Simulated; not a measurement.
# Meshes and cutoff for the phonons of KF (Carobbiite, Fm-3m), part 3 of 3

How do the frequencies of KF (Carobbiite, Fm-3m) move with q mesh, k mesh and cutoff?

DFT LDA, scalar-relativistic, plane waves, PAW; PAW set soft_1.

So far. Step 11 (Another k mesh, q mesh 2×2×2): The highest optical mode at the zone centre (no LO-TO term) is 210.7 cm⁻¹, +0.0 cm⁻¹ against the base run. Step 12 (Another k mesh, k-mesh 12×12×12, q mesh 2×2×2): The highest optical mode at the zone centre (no LO-TO term) is 210.7 cm⁻¹, +0.0 cm⁻¹ against the base run. The relaxed cell has a = 5.162 Å (conventional setting).

### 13. Side by side

Times are for 4 threads of Intel Xeon Platinum 8488C (Sapphire Rapids), shared host. Results by setting:

| no. | k-mesh | lowest mode on the q mesh (acoustic modes at Γ apart) (cm⁻¹) | highest frequency on the path or at a solved wavevector (cm⁻¹) | time | memory (GiB) |
| --- | --- | --- | --- | --- | --- |
| 1 | 6×6×6 | 87.06 | 339 | 4.6 s | 0.43 |
| 2 | 8×8×8 | 87.07 | 339 | 6.9 s | 0.53 |
| 3 | 12×12×12 | 87.06 | 339 | 18 s | 0.79 |

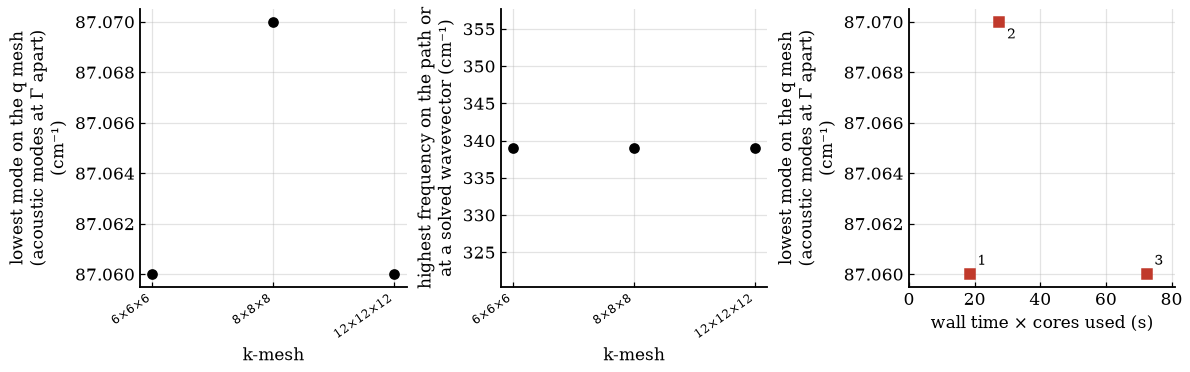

The series as plots; the last panel sets the first result against cost, with the runs numbered as in the table.

The phonon density of states, 6×6×6 = 8×8×8 = 12×12×12 has structure finer than the step of the table below, so its rows give means over 20 cm⁻¹, whole bins alone (the curve runs from 2.5 to 338 cm⁻¹). Peaks (cm⁻¹: height): 122.5: 0.0467, 172.5: 0.0366, 217.5: 0.066.

The runs together. The phonon density of states, 6×6×6 = 8×8×8 = 12×12×12 by wavenumber; means over each step:

| wavenumber (cm⁻¹) | phonon density of states, 6×6×6 = 8×8×8 = 12×12×12 (1/cm⁻¹/cell) |
| --- | --- |
| 20 | 3.8e-4 |
| 40 | 0.00169 |
| 60 | 0.00456 |
| 80 | 0.0128 |
| 100 | 0.0263 |
| 120 | 0.0387 |
| 140 | 0.0226 |
| 160 | 0.0187 |
| 180 | 0.0252 |
| 200 | 0.0459 |
| 220 | 0.0565 |
| 240 | 0.0176 |
| 260 | 0.0111 |
| 280 | 0.00854 |
| 300 | 0.00536 |
| 320 | 0.00329 |

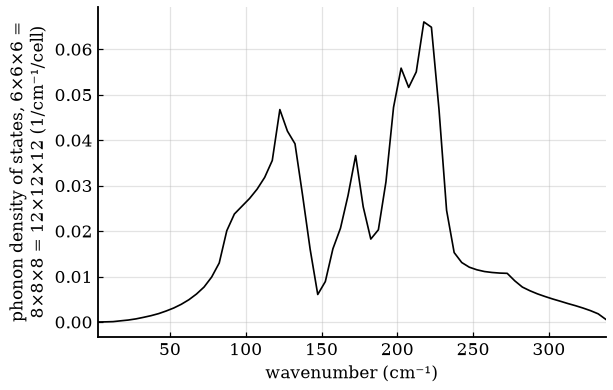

Phonon density of states, 6×6×6 = 8×8×8 = 12×12×12, plotted against wavenumber.

The runs together, line C_V. Table of C_V, 6×6×6 = 8×8×8 = 12×12×12 by temperature:

| temperature (K) | C_V, 6×6×6 = 8×8×8 = 12×12×12 (J/mol-atom/K) |
| --- | --- |
| 0 | 0 |
| 50 | 5.66 |
| 100 | 14.9 |
| 150 | 19.4 |
| 200 | 21.6 |
| 250 | 22.7 |
| 300 | 23.3 |
| 350 | 23.8 |
| 400 | 24.0 |
| 450 | 24.2 |
| 500 | 24.3 |
| 550 | 24.4 |
| 600 | 24.5 |
| 650 | 24.6 |
| 700 | 24.6 |
| 750 | 24.7 |
| 800 | 24.7 |
| 850 | 24.7 |
| 900 | 24.8 |
| 950 | 24.8 |
| 1000 | 24.8 |

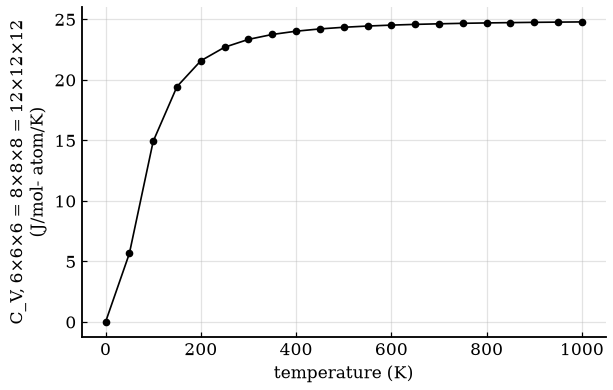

C_V, 6×6×6 = 8×8×8 = 12×12×12, plotted against temperature.

### 14. Another cutoff, cutoff 170 eV, q mesh 2×2×2

The cutoff is set to 170 eV on a small fixed q mesh.

Contents of input.yaml:

```yaml
crystal:
  lattice:
    - [0.0, 2.5810340524, 2.5810340524]
    - [2.5810340524, 0.0, 2.5810340524]
    - [2.5810340524, 2.5810340524, 0.0]
  atoms:
    - { symbol: K, position: [0.0, 0.0, 0.0] }
    - { symbol: F, position: [0.5, 0.5, 0.5] }
kpoints:
  mp_grid: { grid: [8, 8, 8] }
hamiltonian:
  xc: lda
  pseudopotentials: { kind: paw, paw: { folder: soft_1 }, xc_functional: pbe }
scf:
  occupations: { method: fixed }
output:
  eigenvalues: true
phonons:
  method: dfpt
  qmesh: [2, 2, 2]
  temperatures: { t_max: 1000, t_step: 50 }
  qpath:
    path:
      - [[0.0, 0.0, 0.0], [0.5, 0.0, 0.5], [0.625, 0.25, 0.625]]
      - [[0.375, 0.375, 0.75], [0.0, 0.0, 0.0], [0.5, 0.5, 0.5], [0.5, 0.25, 0.75], [0.5, 0.0, 0.5]]
    npoints: 10
basis:
  ecutwfc: 170
```

Launch:

```sh
dft run input.yaml --threads 4 --pin off --max-ram 10240MiB --backend cpu --events-out ev --progress --plain --runs-dir out
```

Numbers of over 12 decimals in the logs are rounded to 6 here.

Log:

```text
Warning: basis.ecutwfc = 170 eV is below the records' recommended 420 eV, and the density's cutoff is lower with it unless basis.ecutrho_ratio is high enough to keep the records' density cutoff: compare with a run at a higher cutoff
[...]
Crystal: 2 atoms, lattice volume = 34.388 Å³
Basis set: ecut = 170 eV, 169 PW (Γ), exchange–correlation on 32×32×32 points (8 copies of the dense FFT grid, shifted against one another)
Bands: 12, of which v1, the nominal top of the filled ones, is band 8 counted from 1 (7 counted from 0)
Symmetry: 48 space group operations
k-points: 29 of 512
[...]
SCF iter   1: F=—  HF=-2282.035310 eV  |F-HF|=—  |Δ(HF+E_count)|=         —  Δρ=4.05e-1  dr2=3.59e1  ethr=3.10e-3  ⟨swp⟩=4.3  Hψ=1865  notcnv=0  defer=48
[...]
SCF iter  12: F=-2271.980457 eV  HF=-2271.980457 eV  |F-HF|=4.55e-13  |Δ(HF+E_count)|=  5.37e-11  Δρ=4.47e-9  dr2=3.71e-15  ethr=1.00e-12  ⟨swp⟩=4.1  Hψ=1900  notcnv=0
SCF 1 converged in 12 iterations: F = -2271.980457 eV  dr2 = 3.71e-15
[...]
k-points: 59 of 512 (irreducible under 8 space group operations, time reversal used)
[...]
SCF iter   3: F=-2271.980457 eV  HF=-2271.980457 eV  |F-HF|=5.46e-12  |Δ(HF+E_count)|=  6.37e-12  Δρ=1.32e-7  dr2=4.80e-12  ethr=1.00e-12  ⟨swp⟩=1.0  Hψ=1652  notcnv=0
SCF 2 converged in 3 iterations: F = -2271.980457 eV  dr2 = 4.80e-12
[...]
SCF converged after 12 iterations
Free energy (F): -2271.980457 eV
[...]
Internal energy: -2271.980457 eV  (E = F + TS)
E sigma→0 (E₀):  -2271.980457 eV
Fermi energy:    1.907285 eV
[...]
--- Band table (eV; the first three rows and the last of 29) ---
  k-point 0: bands = [... 4 lower, -7.1637, 1.7872, 1.7872, 1.7872, 8.0803, 13.4096, 13.4096, 13.4096]
  k-point 1: bands = [... 4 lower, -7.1701, 1.3872, 1.6582, 1.6582, 8.5494, 12.9545, 13.6220, 13.6220]
  k-point 2: bands = [... 4 lower, -7.1460, 1.4298, 1.6283, 1.6283, 9.8058, 12.6032, 14.2772, 14.2772]
  k-point 28: bands = [... 4 lower, -7.2539, 1.3300, 1.3578, 1.3578, 11.9445, 11.9445, 13.9394, 16.2570]
[...]
ASR residual: 5.730e-6 → 0.000e0 eV/Å²; symmetrization residual: 4.432e-7 eV/Å²
  ASR residual per site (eV/Å²): 5.73e-6 1.29e-6
  Γ frequencies (cm⁻¹): -163.77 -163.77 -163.77 0.00 0.00 0.00
  Unit cell's response to a homogeneous field, on a k mesh of 8×8×8: 1 representative field direction (Σ response iterations 6)
  ε∞ (high-frequency dielectric tensor):
        2.033337    -0.000000    -0.000000
        0.000000     2.033337    -0.000000
        0.000000     0.000000     2.033337
  ε⁰ (static dielectric tensor): not given — the deck does not say what the cell's rigid motions are, and on a molecule in a box or a wire the rigid rotations would enter the sum over the modes at Γ. For a crystal or a slab, whose only rigid motions are the translations, set phonons.rigid_motions: translations.
  Born effective charges Z* (e; rows j = field, columns β = displacement):
    site 0:
         1.12995   -0.00000    0.00000
        -0.00000    1.12995   -0.00000
        -0.00000   -0.00000    1.12995
    site 1:
        -1.12995    0.00000    0.00000
         0.00000   -1.12995    0.00000
         0.00000    0.00000   -1.12995
  Z* charge neutrality: 6.372e-6 e pre-enforcement
[...]
optical modes at Γ without the LO–TO term, one row a degenerate level:
      ω (cm⁻¹)  modes    IR ((D/Å)²/amu)
       -163.77      3             6.9115
  optical modes at Γ + LO–TO along q̂ = [1.0000, 0.0000, 0.0000]:
      ω (cm⁻¹)  modes    IR ((D/Å)²/amu)
       -163.77      2             4.6077
        208.46      1             2.3038
  optical modes at Γ + LO–TO along q̂ = [0.0000, 1.0000, 0.0000]:
      ω (cm⁻¹)  modes    IR ((D/Å)²/amu)
       -163.77      2             4.6077
        208.46      1             2.3038
  optical modes at Γ + LO–TO along q̂ = [0.0000, 0.0000, 1.0000]:
      ω (cm⁻¹)  modes    IR ((D/Å)²/amu)
       -163.77      2             4.6077
        208.46      1             2.3038
--- Phonons (arbitrary-q DFPT): 3 irreducible q on the 2×2×2 mesh ---
[...]
interpolated dispersion: 63 rows × 6 modes
[...]
zero-point energy: 0.012613 eV/cell   skipped modes (ω ≤ 0): 1299, of them read as no rigid motion or as one in doubt: 1296 (3.966e0 modes/cell left out, lowest -243.35 cm⁻¹)   left out of the sums: 6.61e-1 of the cell's modes: C_V's classical limit lies that fraction below 3 k_B per atom; for a crystal, a wire or a layer, F and S can be off by more, and a phonons.interpolated_qmesh denser along its periods is the remedy for the sampling
```

The job ended after 4.3 s (4 threads of Intel Xeon Platinum 8488C (Sapphire Rapids), shared host; peak memory 0.39 GiB; 13 s of CPU time).

The run finished; it serves as a test, and its numbers are not taken as the result.

### 15. Another cutoff, cutoff 230 eV, q mesh 2×2×2

The cutoff is set to 230 eV on a small fixed q mesh.

Edit input.yaml of step 14 so:

```diff
@@ -27,2 +27,2 @@
 basis:
-  ecutwfc: 170
+  ecutwfc: 230
```

Log:

```text
[...]
Crystal: 2 atoms, lattice volume = 34.388 Å³
Basis set: ecut = 230 eV, 283 PW (Γ), exchange–correlation on 40×40×40 points (8 copies of the dense FFT grid, shifted against one another)
Bands: 12, of which v1, the nominal top of the filled ones, is band 8 counted from 1 (7 counted from 0)
Symmetry: 48 space group operations
k-points: 29 of 512
[...]
SCF iter   1: F=—  HF=-2293.310037 eV  |F-HF|=—  |Δ(HF+E_count)|=         —  Δρ=2.70e-1  dr2=1.84e1  ethr=3.10e-3  ⟨swp⟩=4.6  Hψ=1911  notcnv=0  defer=41
[...]
SCF iter  10: F=-2288.716380 eV  HF=-2288.716380 eV  |F-HF|=2.73e-12  |Δ(HF+E_count)|=  3.82e-11  Δρ=1.24e-7  dr2=4.02e-12  ethr=1.00e-12  ⟨swp⟩=6.4  Hψ=1913  notcnv=0
SCF 1 converged in 10 iterations: F = -2288.716380 eV  dr2 = 4.02e-12
[...]
k-points: 59 of 512 (irreducible under 8 space group operations, time reversal used)
[...]
SCF iter   3: F=-2288.716380 eV  HF=-2288.716380 eV  |F-HF|=8.37e-11  |Δ(HF+E_count)|=  1.77e-10  Δρ=6.22e-7  dr2=9.84e-11  ethr=1.00e-12  ⟨swp⟩=3.3  Hψ=3299  notcnv=0
SCF 2 converged in 3 iterations: F = -2288.716380 eV  dr2 = 9.84e-11
[...]
SCF converged after 10 iterations
Free energy (F): -2288.716380 eV
[...]
Internal energy: -2288.716380 eV  (E = F + TS)
E sigma→0 (E₀):  -2288.716380 eV
Fermi energy:    1.917858 eV
[...]
--- Band table (eV; the first three rows and the last of 29) ---
  k-point 0: bands = [... 4 lower, -7.0396, 1.6021, 1.6021, 1.6021, 8.0979, 12.7067, 12.7067, 12.7067]
  k-point 1: bands = [... 4 lower, -7.0386, 1.4974, 1.6451, 1.6451, 8.5741, 12.3872, 12.9573, 12.9573]
  k-point 2: bands = [... 4 lower, -7.0649, 1.1554, 1.4049, 1.4049, 9.7252, 11.9909, 13.5401, 13.5401]
  k-point 28: bands = [... 4 lower, -7.1412, 1.2288, 1.6776, 1.6776, 11.6750, 11.6750, 13.5168, 16.0203]
[...]
ASR residual: 5.618e-5 → 0.000e0 eV/Å²; symmetrization residual: 4.893e-7 eV/Å²
  ASR residual per site (eV/Å²): 5.62e-5 1.06e-5
  Γ frequencies (cm⁻¹): 0.00 0.00 0.00 201.06 201.06 201.06
[...]
ε∞ (high-frequency dielectric tensor):
        2.082786    -0.000000    -0.000000
        0.000000     2.082786    -0.000000
        0.000000     0.000000     2.082786
[...]
Born effective charges Z* (e; rows j = field, columns β = displacement):
    site 0:
         1.13221    0.00000   -0.00000
        -0.00000    1.13221   -0.00000
        -0.00000   -0.00000    1.13221
    site 1:
        -1.13221   -0.00000    0.00000
         0.00000   -1.13221    0.00000
         0.00000    0.00000   -1.13221
  Z* charge neutrality: 4.313e-6 e pre-enforcement
[...]
optical modes at Γ without the LO–TO term, one row a degenerate level:
      ω (cm⁻¹)  modes    IR ((D/Å)²/amu)
        201.06      3             6.9392
  optical modes at Γ + LO–TO along q̂ = [1.0000, 0.0000, 0.0000]:
      ω (cm⁻¹)  modes    IR ((D/Å)²/amu)
        201.06      2             4.6262
        330.61      1             2.3131
  optical modes at Γ + LO–TO along q̂ = [0.0000, 1.0000, 0.0000]:
      ω (cm⁻¹)  modes    IR ((D/Å)²/amu)
        201.06      2             4.6262
        330.61      1             2.3131
  optical modes at Γ + LO–TO along q̂ = [0.0000, 0.0000, 1.0000]:
      ω (cm⁻¹)  modes    IR ((D/Å)²/amu)
        201.06      2             4.6262
        330.61      1             2.3131
--- Phonons (arbitrary-q DFPT): 3 irreducible q on the 2×2×2 mesh ---
[...]
interpolated dispersion: 63 rows × 6 modes
[...]
```

Elapsed: 4.6 s, on 4 threads; peak memory 0.41 GiB.

The run finished; it serves as a test, and its numbers are not taken as the result.

### 16. Another cutoff, cutoff 290 eV, q mesh 2×2×2

The cutoff is set to 290 eV on a small fixed q mesh.

Edit input.yaml of step 15 so:

```diff
@@ -27,2 +27,2 @@
 basis:
-  ecutwfc: 230
+  ecutwfc: 290
```

Log:

```text
[...]
Crystal: 2 atoms, lattice volume = 34.388 Å³
Basis set: ecut = 290 eV, 387 PW (Γ), exchange–correlation on 48×48×48 points (8 copies of the dense FFT grid, shifted against one another)
Bands: 12, of which v1, the nominal top of the filled ones, is band 8 counted from 1 (7 counted from 0)
Symmetry: 48 space group operations
k-points: 29 of 512
[...]
SCF iter   1: F=—  HF=-2295.662068 eV  |F-HF|=—  |Δ(HF+E_count)|=         —  Δρ=2.29e-1  dr2=1.46e1  ethr=3.10e-3  ⟨swp⟩=4.9  Hψ=1918  notcnv=0  defer=39
[...]
SCF iter  10: F=-2292.095930 eV  HF=-2292.095930 eV  |F-HF|=3.64e-12  |Δ(HF+E_count)|=  7.37e-10  Δρ=1.15e-7  dr2=4.02e-12  ethr=1.00e-12  ⟨swp⟩=4.9  Hψ=2014  notcnv=0
SCF 1 converged in 10 iterations: F = -2292.095930 eV  dr2 = 4.02e-12
[...]
k-points: 59 of 512 (irreducible under 8 space group operations, time reversal used)
[...]
SCF iter   4: F=-2292.095930 eV  HF=-2292.095930 eV  |F-HF|=5.50e-11  |Δ(HF+E_count)|=  2.82e-11  Δρ=5.40e-7  dr2=6.68e-11  ethr=1.00e-12  ⟨swp⟩=4.4  Hψ=2918  notcnv=0
SCF 2 converged in 4 iterations: F = -2292.095930 eV  dr2 = 6.68e-11
[...]
SCF converged after 10 iterations
Free energy (F): -2292.095930 eV
[...]
Internal energy: -2292.095930 eV  (E = F + TS)
E sigma→0 (E₀):  -2292.095930 eV
Fermi energy:    1.765754 eV
[...]
--- Band table (eV; the first three rows and the last of 29) ---
  k-point 0: bands = [... 4 lower, -7.0022, 1.7602, 1.7602, 1.7602, 8.1193, 12.5849, 12.5849, 12.5849]
  k-point 1: bands = [... 4 lower, -7.0070, 1.5957, 1.7040, 1.7040, 8.6068, 12.2976, 12.8239, 12.8239]
  k-point 2: bands = [... 4 lower, -7.0220, 1.2197, 1.5306, 1.5306, 9.7595, 11.9352, 13.4235, 13.4235]
  k-point 28: bands = [... 4 lower, -7.1075, 1.2262, 1.6131, 1.6131, 11.5713, 11.5713, 13.4269, 15.7490]
[...]
ASR residual: 1.164e-4 → 0.000e0 eV/Å²; symmetrization residual: 1.545e-6 eV/Å²
  ASR residual per site (eV/Å²): 1.14e-7 1.16e-4
  Γ frequencies (cm⁻¹): 0.00 0.00 0.00 215.14 215.14 215.14
[...]
ε∞ (high-frequency dielectric tensor):
        2.090013    -0.000000    -0.000000
        0.000000     2.090013    -0.000000
        0.000000     0.000000     2.090013
[...]
Born effective charges Z* (e; rows j = field, columns β = displacement):
    site 0:
         1.15281    0.00000   -0.00000
         0.00000    1.15281    0.00000
         0.00000   -0.00000    1.15281
    site 1:
        -1.15281   -0.00000    0.00000
         0.00000   -1.15281   -0.00000
         0.00000    0.00000   -1.15281
  Z* charge neutrality: 1.301e-6 e pre-enforcement
[...]
optical modes at Γ without the LO–TO term, one row a degenerate level:
      ω (cm⁻¹)  modes    IR ((D/Å)²/amu)
        215.14      3             7.1941
  optical modes at Γ + LO–TO along q̂ = [1.0000, 0.0000, 0.0000]:
      ω (cm⁻¹)  modes    IR ((D/Å)²/amu)
        215.14      2             4.7961
        342.71      1             2.3980
  optical modes at Γ + LO–TO along q̂ = [0.0000, 1.0000, 0.0000]:
      ω (cm⁻¹)  modes    IR ((D/Å)²/amu)
        215.14      2             4.7961
        342.71      1             2.3980
  optical modes at Γ + LO–TO along q̂ = [0.0000, 0.0000, 1.0000]:
      ω (cm⁻¹)  modes    IR ((D/Å)²/amu)
        215.14      2             4.7961
        342.71      1             2.3980
--- Phonons (arbitrary-q DFPT): 3 irreducible q on the 2×2×2 mesh ---
[...]
interpolated dispersion: 63 rows × 6 modes
[...]
```

It took 6.2 s on 4 threads; peak memory 0.44 GiB; 20 s of CPU time.

The run finished; it serves as a test, and its numbers are not taken as the result.

### 17. Another cutoff, cutoff 360 eV, q mesh 2×2×2

The cutoff is set to 360 eV on a small fixed q mesh.

Edit input.yaml of step 16 so:

```diff
@@ -27,2 +27,2 @@
 basis:
-  ecutwfc: 290
+  ecutwfc: 360
```

Log:

```text
[...]
Crystal: 2 atoms, lattice volume = 34.388 Å³
Basis set: ecut = 360 eV, 531 PW (Γ), exchange–correlation on 48×48×48 points (8 copies of the dense FFT grid, shifted against one another)
Bands: 12, of which v1, the nominal top of the filled ones, is band 8 counted from 1 (7 counted from 0)
Symmetry: 48 space group operations
k-points: 29 of 512
[...]
optical modes at Γ + LO–TO along q̂ = [0.0000, 1.0000, 0.0000]:
      ω (cm⁻¹)  modes    IR ((D/Å)²/amu)
        209.42      2             4.7677
        338.23      1             2.3838
  optical modes at Γ + LO–TO along q̂ = [0.0000, 0.0000, 1.0000]:
      ω (cm⁻¹)  modes    IR ((D/Å)²/amu)
        209.42      2             4.7677
        338.23      1             2.3838
--- Phonons (arbitrary-q DFPT): 3 irreducible q on the 2×2×2 mesh ---
[...]
interpolated dispersion: 63 rows × 6 modes
[...]
[key lines of the parts left out:]
SCF converged after 10 iterations
Free energy (F): -2292.721667 eV
Fermi energy:    1.763872 eV
```

Wall time 7.3 s (4 threads); peak memory 0.47 GiB.

The highest optical mode at the zone centre (no LO-TO term) is 209.4 cm⁻¹, -1.3 cm⁻¹ against the base run.

### 18. Another cutoff, cutoff 550 eV, q mesh 2×2×2

The cutoff is set to 550 eV on a small fixed q mesh.

Edit input.yaml of step 17 so:

```diff
@@ -27,2 +27,2 @@
 basis:
-  ecutwfc: 360
+  ecutwfc: 550
```

Log:

```text
[...]
Crystal: 2 atoms, lattice volume = 34.388 Å³
Basis set: ecut = 550 eV, 965 PW (Γ), exchange–correlation on 60×60×60 points (8 copies of the dense FFT grid, shifted against one another)
Bands: 12, of which v1, the nominal top of the filled ones, is band 8 counted from 1 (7 counted from 0)
Symmetry: 48 space group operations
k-points: 29 of 512
[...]
optical modes at Γ + LO–TO along q̂ = [0.0000, 1.0000, 0.0000]:
      ω (cm⁻¹)  modes    IR ((D/Å)²/amu)
        210.54      2             4.7700
        338.89      1             2.3850
  optical modes at Γ + LO–TO along q̂ = [0.0000, 0.0000, 1.0000]:
      ω (cm⁻¹)  modes    IR ((D/Å)²/amu)
        210.54      2             4.7700
        338.89      1             2.3850
--- Phonons (arbitrary-q DFPT): 3 irreducible q on the 2×2×2 mesh ---
[...]
interpolated dispersion: 63 rows × 6 modes
[...]
[key lines of the parts left out:]
SCF converged after 10 iterations
Free energy (F): -2292.786726 eV
Fermi energy:    1.768276 eV
```

It took 11 s on 4 threads; peak memory 0.55 GiB.

Frequencies (cm⁻¹) solved at each irreducible wavevector; negative means imaginary. Frequencies by wavevector, by row:

| q in reciprocal lattice units | star | mode 1 | mode 2 | mode 3 | mode 4 | mode 5 | mode 6 |
| --- | --- | --- | --- | --- | --- | --- | --- |
| 0 0 0 | 1 | 0 | 0 | 0 | 210.5 | 210.5 | 210.5 |
| 0 0 -0.5 | 4 | 129 | 129 | 193.3 | 193.3 | 210 | 275.1 |
| 0 -0.5 -0.5 | 3 | 87.1 | 87.1 | 170.1 | 217.8 | 217.8 | 227.9 |

The highest optical mode at the zone centre (no LO-TO term) is 210.5 cm⁻¹, -0.1 cm⁻¹ against the base run.

### 19. Results

```
mean frequency, q mesh 2×2×2                                             : 178 cm⁻¹
mean frequency, q mesh 3×3×3                                             : 178 cm⁻¹
mean frequency, q mesh 6×6×6                                             : 178 cm⁻¹
highest optical mode at the zone centre (no LO-TO term), k-mesh 2×2×2    : 195 cm⁻¹
highest optical mode at the zone centre (no LO-TO term), k-mesh 4×4×4    : 211 cm⁻¹
highest optical mode at the zone centre (no LO-TO term), k-mesh 6×6×6    : 211 cm⁻¹
highest optical mode at the zone centre (no LO-TO term), k-mesh 8×8×8    : 211 cm⁻¹
highest optical mode at the zone centre (no LO-TO term), k-mesh 12×12×12 : 211 cm⁻¹
highest optical mode at the zone centre (no LO-TO term), cutoff 170 eV   : -164 cm⁻¹
highest optical mode at the zone centre (no LO-TO term), cutoff 230 eV   : 201 cm⁻¹
highest optical mode at the zone centre (no LO-TO term), cutoff 290 eV   : 215 cm⁻¹
highest optical mode at the zone centre (no LO-TO term), cutoff 360 eV   : 209 cm⁻¹
highest optical mode at the zone centre (no LO-TO term), cutoff 550 eV   : 211 cm⁻¹
```

**Reading.** Over the whole q mesh series, coarse runs included, the mean frequency runs from 177.7 to 177.8 cm⁻¹; from 2×2×2 on it stays within 0.1 cm⁻¹ of the finest run (6×6×6), against a tolerance of 1.8. The k mesh changes along this series too, so part of the change is its. Over the whole k mesh series, coarse runs included, the lowest mode on the q mesh (acoustic modes at Γ apart) runs from 75.8 to 87.1 cm⁻¹; from 4×4×4 on all solved modes stay within 0.1 cm⁻¹ of the finest run (12×12×12), against a tolerance of 2.8. Over the whole cutoff series, coarse runs included, the lowest mode on the q mesh (acoustic modes at Γ apart) runs from -243.3 to 96.8 cm⁻¹; from 360 eV on all solved modes stay within 1.1 cm⁻¹ of the finest run (550 eV), against a tolerance of 2.8. All runs share the cell relaxed at the base settings, which is not exactly at rest under another k mesh or cutoff. The PAW files were made for PBE and serve the other functionals too. These are harmonic frequencies at zero temperature: anharmonic shifts, linewidths and thermal expansion are left out.

[Logs are printed without paths, hosts, clocks, repeated set-up lines and the standing remarks that a program may print on its own settings, such as how far it seeks lower states.]

[Hosts, paths, dates, database ids (printed as entryN), source tags and the programs' standing remarks are cut or masked in the printed files.]
